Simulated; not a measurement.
# NbAgO3 (Pm-3m): phonons and vibrational spectra

Aim: the phonons of NbAgO3 (Pm-3m) at a cell relaxed beforehand at this level. After the zone centre comes a 4×4×4 q mesh on a 8×8×8 k mesh.

Method: DFT PBEsol, scalar-relativistic, plane waves, PAW; PAW set soft_1.

## (1) Set-up

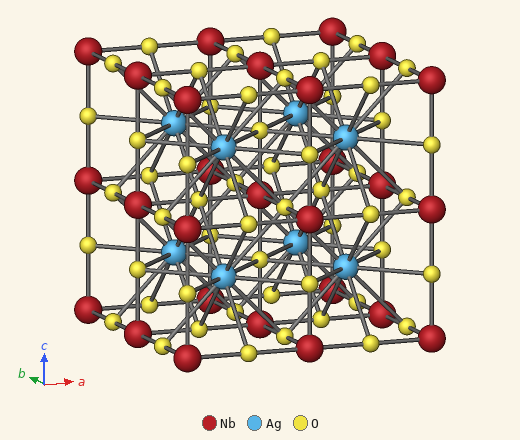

The cell as given, slightly off an axis (niobium red, silver blue, oxygen yellow). 2×2×2 cells are drawn. Some periodic images of atoms are drawn too.

## (2) Modes at Γ

The cell comes from relaxations at this level that are not shown. The zone centre comes first: it holds the modes that light can see, as far as symmetry allows. The response to a homogeneous field gives the Born charges and the dielectric tensor, and its change with displacement the Raman tensors.

Contents of input.yaml:

```yaml
crystal:
  lattice:
    - [3.9502618676, 0.0, 0.0]
    - [0.0, 3.9502618676, 0.0]
    - [0.0, 0.0, 3.9502618676]
  atoms:
    - { symbol: Nb, position: [0.0, 0.0, 0.0] }
    - { symbol: Ag, position: [0.5, 0.5, 0.5] }
    - { symbol: O, position: [0.5, 0.0, 0.0] }
    - { symbol: O, position: [0.0, 0.5, 0.0] }
    - { symbol: O, position: [0.0, 0.0, 0.5] }
kpoints:
  mp_grid: { grid: [8, 8, 8] }
hamiltonian:
  xc: pbesol
  pseudopotentials: { kind: paw, paw: { folder: soft_1 }, xc_functional: pbe }
scf:
  occupations: { method: fixed }
output:
  eigenvalues: true
phonons:
  method: dfpt
  dielectric: true
  rigid_motions: translations
  raman: true
```

On the command line:

```bash
$ dft run input.yaml --threads 4 --pin off --max-ram 10240MiB --backend cpu --events-out ev --progress --plain --runs-dir out
```

Numbers of over 12 decimals in the logs are rounded to 6 here.

Output:

```text
Engine: dft, aarch64-unknown-linux-gnu
Pseudopotentials: kind: paw
Pseudopotential: Nb, paw, valence charge 13, recommended cutoff 420 eV (normal), soft_1/Nb.paw
Pseudopotential: Ag, paw, valence charge 19, recommended cutoff 420 eV (normal), soft_1/Ag.paw
Pseudopotential: O, paw, valence charge 6, recommended cutoff 420 eV (normal), soft_1/O.paw
Functional definition: PBEsol
  exchange = pbesol_x
  correlation = pbesol_c
Crystal: 5 atoms, lattice volume = 61.642 Å³
Basis set: ecut = 420 eV, 1213 PW (Γ), exchange–correlation on 54×54×54 points (8 copies of the dense FFT grid, shifted against one another)
Bands: 30, of which v1, the nominal top of the filled ones, is band 25 counted from 1 (24 counted from 0)
Symmetry: 48 space group operations
k-points: 170 of 512 (irreducible under 2 space group operations, time reversal used)
Non-local potential: Nb, projectors of the file, l = 0: 3, l = 1: 2, l = 2: 2, l = 3: 1
Non-local potential: Ag, projectors of the file, l = 0: 3, l = 1: 2, l = 2: 2, l = 3: 1
Non-local potential: O, projectors of the file, l = 0: 2, l = 1: 2, l = 2: 1
PAW form: soft (Blöchl's): semilocal exchange-correlation on the pseudo side does not see the compensation charge
PAW frozen core: Nb, regenerated for the run's functional, and the local potential with it (the file was generated under x = pbe(κ = 0.804, μ = 0.219515), c = pbe(β = 0.066725))
PAW frozen core: Ag, regenerated for the run's functional, and the local potential with it (the file was generated under x = pbe(κ = 0.804, μ = 0.219515), c = pbe(β = 0.066725))
PAW frozen core: O, regenerated for the run's functional, and the local potential with it (the file was generated under x = pbe(κ = 0.804, μ = 0.219515), c = pbe(β = 0.066725))
PAW one-centre angular grid: Nb, 590 points (default); XC on 64 Gauss nodes
PAW one-centre angular grid: Ag, 590 points (default); XC on 64 Gauss nodes
PAW one-centre angular grid: O, 110 points (default); XC on 64 Gauss nodes
Initial density: superposition of atomic densities (chi_scale 0.1, normalization cell, long waves kept (reshape's long-wave potential 0.01 eV rms))
Initial wavefunctions: pseudopotential atomic-orbital guess
Functional: x = pbesol(κ = 0.804, μ = 0.123457), c = pbesol(β = 0.046)
SCF iter   1: F=—  HF=-13703.012488 eV  |F-HF|=—  |Δ(HF+E_count)|=         —  Δρ=8.30e-2  dr2=4.71e0  ethr=3.10e-3  ⟨swp⟩=4.0  Hψ=16313  notcnv=0  defer=293
preconditioner: auto → Resta (q_TF=auto, 2.635 Å⁻¹)  ε∞=5.4  [insulator: Δε(μ)=1.488 eV  Ē_g=14.276 eV  n_scr=18 (ndim 8)  ℏωp=29.9 eV  f_vac=0.000  ε∞_Penn≈5.4]
SCF iter   2: F=—  HF=-13701.914511 eV  |F-HF|=—  |Δ(HF+E_count)|=    1.10e0  Δρ=3.82e-2  dr2=4.57e-1  ethr=3.10e-3  ⟨swp⟩=2.7  Hψ=10929  notcnv=0  defer=210
SCF iter   3: F=—  HF=-13701.843313 eV  |F-HF|=—  |Δ(HF+E_count)|=   7.12e-2  Δρ=1.53e-2  dr2=8.94e-2  ethr=9.14e-4  ⟨swp⟩=2.1  Hψ=7596  notcnv=0  defer=424
SCF iter   4: F=—  HF=-13701.841597 eV  |F-HF|=—  |Δ(HF+E_count)|=   1.72e-3  Δρ=4.64e-3  dr2=7.64e-3  ethr=1.79e-4  ⟨swp⟩=2.1  Hψ=8112  notcnv=0  defer=471
SCF iter   5: F=—  HF=-13701.841429 eV  |F-HF|=—  |Δ(HF+E_count)|=   1.68e-4  Δρ=1.17e-3  dr2=5.21e-4  ethr=1.53e-5  ⟨swp⟩=2.0  Hψ=7738  notcnv=0  defer=485
SCF iter   6: F=—  HF=-13701.841596 eV  |F-HF|=—  |Δ(HF+E_count)|=   1.67e-4  Δρ=2.61e-4  dr2=2.68e-5  ethr=1.04e-6  ⟨swp⟩=2.0  Hψ=8792  notcnv=0  defer=477
SCF iter   7: F=—  HF=-13701.841628 eV  |F-HF|=—  |Δ(HF+E_count)|=   3.23e-5  Δρ=3.84e-5  dr2=9.87e-7  ethr=5.36e-8  ⟨swp⟩=2.3  Hψ=7346  notcnv=0  defer=170
SCF iter   8: F=—  HF=-13701.841628 eV  |F-HF|=—  |Δ(HF+E_count)|=   7.57e-7  Δρ=8.19e-6  dr2=3.88e-8  ethr=1.97e-9  ⟨swp⟩=2.5  Hψ=8479  notcnv=0  defer=170
SCF iter   9: F=—  HF=-13701.841628 eV  |F-HF|=—  |Δ(HF+E_count)|=   1.93e-8  Δρ=2.23e-6  dr2=4.12e-9  ethr=7.75e-11  ⟨swp⟩=2.0  Hψ=8193  notcnv=0  defer=170
SCF iter  10: F=-13701.841628 eV  HF=-13701.841628 eV  |F-HF|=1.46e-11  |Δ(HF+E_count)|=  2.13e-10  Δρ=5.01e-7  dr2=9.74e-11  ethr=1.00e-12  ⟨swp⟩=10.5  Hψ=30470  notcnv=0
SCF 1 converged in 10 iterations: F = -13701.841628 eV  dr2 = 9.74e-11
  greatest PAW one-centre occupation: 1.000 electrons in one spin orbital (limit 2), on the Ag atom at site 1 (counted from 0), in its partial waves of l = 0
DFPT response loops at Γ: preconditioner auto → Resta (q_TF=auto, 2.635 Å⁻¹)  ε∞=6.5 (no band partly filled); β = 1.00, the filter's whole step (`scf.mixing.beta` (0.50) is not read by the response loops at its default; to damp them type it under 1.00, their step now; it binds the ground state too); Broyden in place of MSR1
── the response to a field inside a basis, on 10×10×10 k-points: an SCF that follows is theirs, and a resumed run solves both again ──
Bands: 26, of which v1, the nominal top of the filled ones, is band 25 counted from 1 (24 counted from 0)
k-points: 35
Initial density: handed on by an earlier stage of this run
Initial wavefunctions: pseudopotential atomic-orbital guess (no wavefunctions were taken with the density)
Eigensolver: Dense (35 Hₖ)
SCF iter   1: F=—  HF=-13701.823308 eV  |F-HF|=—  |Δ(HF+E_count)|=         —  Δρ=3.86e-4  dr2=1.48e-5  ethr=1.00e-1
preconditioner: auto → Resta (q_TF=auto, 2.635 Å⁻¹)  ε∞=13.1  [insulator: Δε(μ)=1.618 eV  Ē_g=7.916 eV  n_scr=18 (ndim 8)  ℏωp=27.6 eV  f_vac=0.002  ε∞_Penn≈13.1]
SCF iter   2: F=—  HF=-13701.823313 eV  |F-HF|=—  |Δ(HF+E_count)|=   5.06e-6  Δρ=1.82e-4  dr2=5.11e-6  ethr=2.95e-8
SCF iter   3: F=—  HF=-13701.823316 eV  |F-HF|=—  |Δ(HF+E_count)|=   2.06e-6  Δρ=7.81e-5  dr2=7.91e-7  ethr=1.02e-8
SCF iter   4: F=—  HF=-13701.823316 eV  |F-HF|=—  |Δ(HF+E_count)|=   3.29e-7  Δρ=9.05e-6  dr2=4.53e-8  ethr=1.58e-9
SCF iter   5: F=—  HF=-13701.823316 eV  |F-HF|=—  |Δ(HF+E_count)|=   4.21e-9  Δρ=3.33e-6  dr2=9.84e-9  ethr=9.06e-11
SCF iter   6: F=—  HF=-13701.823316 eV  |F-HF|=—  |Δ(HF+E_count)|=   1.22e-9  Δρ=1.11e-6  dr2=1.55e-9  ethr=1.97e-11
SCF iter   7: F=—  HF=-13701.823316 eV  |F-HF|=—  |Δ(HF+E_count)|=  2.22e-10  Δρ=2.64e-7  dr2=1.00e-10  ethr=3.09e-12
SCF iter   8: F=-13701.823316 eV  HF=-13701.823316 eV  |F-HF|=3.64e-12  |Δ(HF+E_count)|=  1.27e-11  Δρ=4.40e-8  dr2=1.62e-12  ethr=1.00e-12
SCF 1 converged in 8 iterations: F = -13701.823316 eV  dr2 = 1.62e-12
DFPT response loops at Γ: preconditioner auto → Resta (q_TF=auto, 2.635 Å⁻¹)  ε∞=6.1 (no band partly filled); β = 1.00, the filter's whole step (`scf.mixing.beta` (0.50) is not read by the response loops at its default; to damp them type it under 1.00, their step now; it binds the ground state too); Broyden in place of MSR1
DFPT response loops at Γ: mixed as the last ones told, above
SCF converged after 10 iterations
Free energy (F): -13701.841628 eV
Harris-Foulkes:  -13701.841628 eV  (|F-HF|=1.46e-11)
Internal energy: -13701.841628 eV  (E = F + TS)
E sigma→0 (E₀):  -13701.841628 eV
Fermi energy:    10.717961 eV
--- Per-component energies (eV) ---
  E_band       = -422.876280
  E_kinetic    = 1345.166203
  E_local      = -4078.912366  (includes V_loc(G=0)·N_el)
  E_nonlocal   = 285.634677
  E_hartree    = 1722.391135
  E_xc         = -532.263379
  E_vxc        = -669.622436  (∫ρ·V_xc dr)
  E_paw        = -7385.765940  (= ΣΔE_a)
  E_vpaw       = -749.926726  (= ΣTr[D̂ρ^β])
  E_aug_tail   = 0.002596  (compensation charges beyond the density's cutoff)
  E_ewald      = -5058.711867
  E_core_change = 0.617313  (= ΣΔE_core)
  E_smearing   = -0.000000  (= −TS)
  E_closure    = 0.000000  (closes the sum)
  Σ components = -13701.841628   (vs F -13701.841628, Δ=0.00e0)
--- Band table (eV; the first three rows and the last of 170) ---
  k-point 0: bands = [... 21 lower, 9.2286, 9.5980, 9.5980, 9.5980, 12.3014, 12.3014, 12.3014, 12.3728, ... 1 higher]
  k-point 1: bands = [... 21 lower, 9.4784, 9.6498, 9.6705, 9.6705, 12.2760, 12.7232, 12.7232, 12.7756, ... 1 higher]
  k-point 2: bands = [... 21 lower, 9.3595, 10.0838, 10.0998, 10.0998, 12.2133, 13.6170, 13.6170, 13.6968, ... 1 higher]
  k-point 169: bands = [... 21 lower, 9.4164, 10.3595, 10.3595, 10.3595, 14.0650, 15.9615, 15.9615, 15.9615, ... 1 higher]
--- Phonons (Γ-DFPT): 4 representative perturbations + reference, on 170 of 512 k-points (Σ response iterations 12) ---
  k mesh reduced under 2 symmetry operations, with k and −k counted as one. Each operation leaves every solved perturbation unchanged. A smaller set is not considered because the run solves the response to a homogeneous field
  ASR residual: 1.445e-4 → 0.000e0 eV/Å²; symmetrization residual: 9.826e-6 eV/Å²
  ASR residual per site (eV/Å²): 8.66e-5 1.11e-4 1.44e-4 1.44e-4 1.44e-4
  Γ frequencies (cm⁻¹): -179.23 -179.23 -179.23 0.00 0.00 0.00 56.28 56.28 56.28 105.96 105.96 105.96 499.00 499.00 499.00
  ε∞ (high-frequency dielectric tensor):
        7.905773    -0.000000     0.000000
       -0.000000     7.905773     0.000000
        0.000000     0.000000     7.905773
  softest optical mode at Γ: -179.23 cm⁻¹; the repairs (sum rule, projections) moved no ω² at Γ by more than (2.23 cm⁻¹)²
  Born effective charges Z* (e; rows j = field, columns β = displacement):
    site 0:
         9.79842    0.00000   -0.00000
        -0.00000    9.79842    0.00000
         0.00000   -0.00000    9.79842
    site 1:
         1.58826    0.00000    0.00000
        -0.00000    1.58826    0.00000
        -0.00000   -0.00000    1.58826
    site 2:
        -7.65450   -0.00000   -0.00000
        -0.00000   -1.86609    0.00000
        -0.00000   -0.00000   -1.86609
    site 3:
        -1.86609    0.00000   -0.00000
         0.00000   -7.65450   -0.00000
        -0.00000    0.00000   -1.86609
    site 4:
        -1.86609    0.00000   -0.00000
        -0.00000   -1.86609    0.00000
        -0.00000   -0.00000   -7.65450
  Z* charge neutrality: 4.809e-3 e pre-enforcement
  solved inside a basis spanned on kpoints, on 10×10×10 k-points transformed towards the longest dipole: ε∞ is read to err by 2.8e-2, Z* by 6.1e-2 e (field_mesh: kpoints solves on kpoints); Z* is corrected for what the basis lacks
  Raman tensors (in the event stream and the table raman_tensors.tsv): an entry may err by 2.8e-3 Å², one of the second-order susceptibility by 3.2e-18 pm/V (basis, points and sum rule); their sum over the sites missed zero by 1.320e-20 Å² ahead of its enforcement
  optical modes at Γ without the LO–TO term, one row a degenerate level:
      ω (cm⁻¹)  modes    IR ((D/Å)²/amu)  static Raman (Å⁴/amu)  depolarisation
       -179.23      3           238.6145                 0.0000               —
         56.28      3             0.3631                 0.0000               —
        105.96      3             0.0000                 0.0000               —
        499.00      3           117.7624                 0.0000               —
  optical modes at Γ + LO–TO along q̂ = [1.0000, 0.0000, 0.0000]:
      ω (cm⁻¹)  modes    IR ((D/Å)²/amu)  static Raman (Å⁴/amu)  depolarisation
       -179.23      2           159.0763                 0.0000               —
         55.70      1             0.0018                 0.0000               —
         56.28      2             0.2421                 0.0000               —
        105.96      3             0.0000                 0.0000               —
        344.20      1             8.9697                 0.0000               —
        499.00      2            78.5083                 0.0000               —
        786.71      1           109.9418                 0.0000               —
  optical modes at Γ + LO–TO along q̂ = [0.0000, 1.0000, 0.0000]:
      ω (cm⁻¹)  modes    IR ((D/Å)²/amu)  static Raman (Å⁴/amu)  depolarisation
       -179.23      2           159.0763                 0.0000               —
         55.70      1             0.0018                 0.0000               —
         56.28      2             0.2421                 0.0000               —
        105.96      3             0.0000                 0.0000               —
        344.20      1             8.9697                 0.0000               —
        499.00      2            78.5083                 0.0000               —
        786.71      1           109.9418                 0.0000               —
  optical modes at Γ + LO–TO along q̂ = [0.0000, 0.0000, 1.0000]:
      ω (cm⁻¹)  modes    IR ((D/Å)²/amu)  static Raman (Å⁴/amu)  depolarisation
       -179.23      2           159.0763                 0.0000               —
         55.70      1             0.0018                 0.0000               —
         56.28      2             0.2421                 0.0000               —
        105.96      3             0.0000                 0.0000               —
        344.20      1             8.9697                 0.0000               —
        499.00      2            78.5083                 0.0000               —
        786.71      1           109.9418                 0.0000               —
```

The job ended after 2.9 min (4 threads of Arm Neoverse V2, shared host; peak memory 1.4 GiB; 11 min of CPU time).

Reading the cycles: dr2 is the Hartree energy of the density residual (eV), the measure of convergence; HF is the Harris–Foulkes estimate of the energy, which meets the free energy F at convergence.

This step gave:

```
gap on the k-mesh                                       : 1.403 eV
volume per atom                                         : 12.33 Å³
sum-rule residual before enforcement                    : 1.44e-4 eV/Å²
miss of the charge sum rule                             : 0.004809 e
estimated error of the dielectric tensor                : 0.02752
estimated error of the Born charges                     : 0.06137 e
point group                                             : m-3m
highest optical mode at the zone centre (no LO-TO term) : 499 cm⁻¹
lowest optical zone-centre mode                         : -179.2 cm⁻¹
mean high-frequency dielectric constant                 : 7.906
largest Born charge (third of the trace)                : 9.798 e
top of the zone-centre spectrum with the field          : 786.7 cm⁻¹
```

Without the LO-TO term. Patterns of degenerate modes are one choice out of their space. Modes at Γ, with each element's share of the kinetic energy (negative means imaginary):

```csv
mode,frequency (cm⁻¹),symmetry,Nb %,Ag %,O %
1,-179.2,T1u,29,0,71
2,-179.2,T1u,29,0,71
3,-179.2,T1u,29,0,71
4,0.0,acoustic,37,43,19
5,0.0,acoustic,37,43,19
6,0.0,acoustic,37,43,19
7,56.3,T1u,33,56,10
8,56.3,T1u,33,56,10
9,56.3,T1u,33,56,10
10,106.0,T2u,0,0,100
11,106.0,T2u,0,0,100
12,106.0,T2u,0,0,100
13,499.0,T1u,0,0,100
14,499.0,T1u,0,0,100
15,499.0,T1u,0,0,100
```

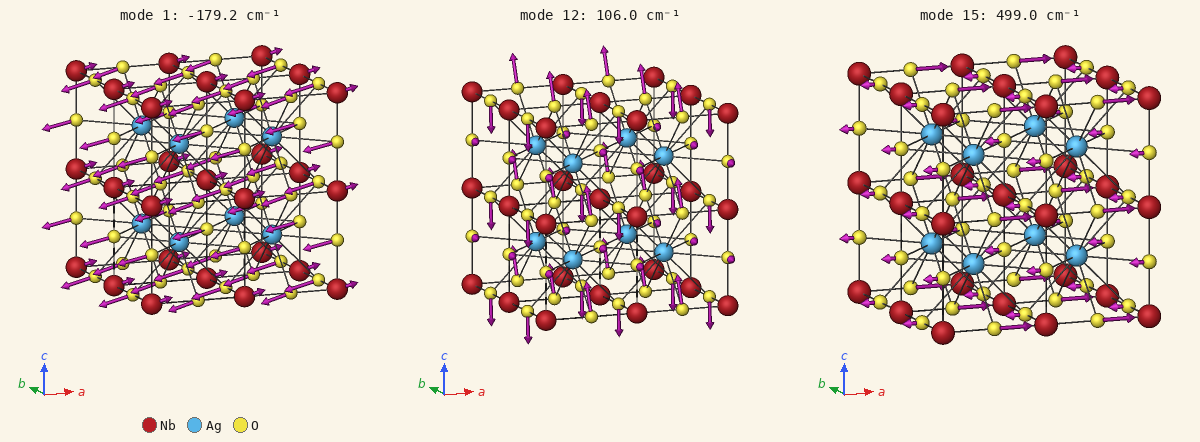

Displacement patterns of modes 1, 12 and 15 at Γ; arrows are exaggerated. 2×2×2 cells are drawn. Some periodic images of atoms are drawn too.

Optical modes at the zone centre, without and with the macroscopic field of the longitudinal modes; each column is sorted by frequency, so a row need not hold one and the same mode. Modes with and without the field, by row:

```csv
rank among optical modes,no field (cm⁻¹),"q along (1, 0, 0) (cm⁻¹)"
1,-179.2,-179.2
2,-179.2,-179.2
3,-179.2,55.7
4,56.3,56.3
5,56.3,56.3
6,56.3,106
7,106,106
8,106,106
9,106,344.2
10,499,499
11,499,499
12,499,786.7
```

Born charge (rows field, columns displacement) (e), principal values of the symmetric part by kind of site:

```csv
atom,atoms with these values,low,middle,high,mean
Nb1,1,9.80,9.80,9.80,9.80
Ag2,1,1.59,1.59,1.59,1.59
O3,3,-7.65,-1.87,-1.87,-3.80
```

In full for O3:

```
-7.65  0.00  0.00
 0.00 -1.87  0.00
 0.00  0.00 -1.87
```

High-frequency dielectric tensor:

```
7.91 0.00 0.00
0.00 7.91 0.00
0.00 0.00 7.91
```

Transverse modes; imaginary modes are left out. Lines of the infrared spectrum (strongest = 100):

```csv
position (cm⁻¹),label,relative intensity
56,T1u,0.3
106,T2u,0.0
499,T1u,100
```

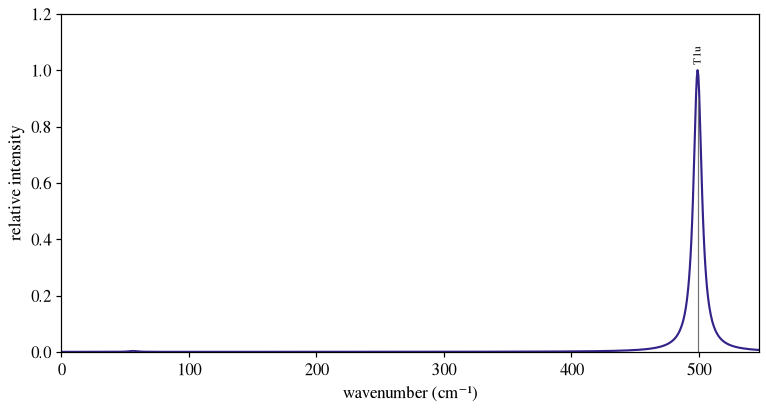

The infrared spectrum, broadened with Lorentzians of width 8 cm⁻¹; bars mark the lines.

Before it was imposed, the acoustic sum rule was missed by 1.4e-4 eV/Å² and the charge sum rule by 0.0048 e. Small misses are needed for a sound result but don't prove that mesh and cutoff are converged. The lowest optical mode is imaginary, 179.2i cm⁻¹, so the energy falls along it.

(Continued in part 2 of 2.)

[Logs are printed without paths, hosts, clocks, repeated set-up lines and the standing remarks that a program may print on its own settings, such as how far it seeks lower states.]

[Hosts, paths, dates, database ids (printed as entryN), source tags and the programs' standing remarks are cut or masked in the printed files.]
